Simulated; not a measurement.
The technetium ion Tc⁺; electrons: [Kr] 4d5 5s1 (open shells shared over both j by 2j + 1). The calculation used the in-house radial solver at this level: Dirac Kohn-Sham, B86b exchange with PBE correlation, spin-unpolarised, spherical densities, point nucleus.

```
Z 43
configuration [Kr] 4d5 5s1 5p0 6s0
relativity Dirac
functional b86_mgc,pbe
spin unpolarised
j_filling average
nucleus point
c 137.035999084
```

Wanted: the large and small radial components of the 5s1/2 spinor.

The spinor has κ = −1: the large component has l = 0 and 4 radial nodes (r = 0.0433, 0.174, 0.482 and 1.27 bohr), the small one has l = 1. The small component carries 0.0044 % of the norm; ⟨r⟩ = 3.03 bohr and the eigenvalue is −11.4 eV.

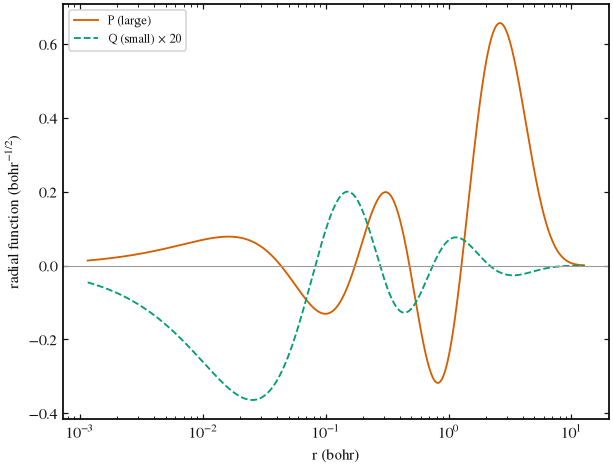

The run behind this needed 0.18 s of wall time on one thread (processor not recorded).
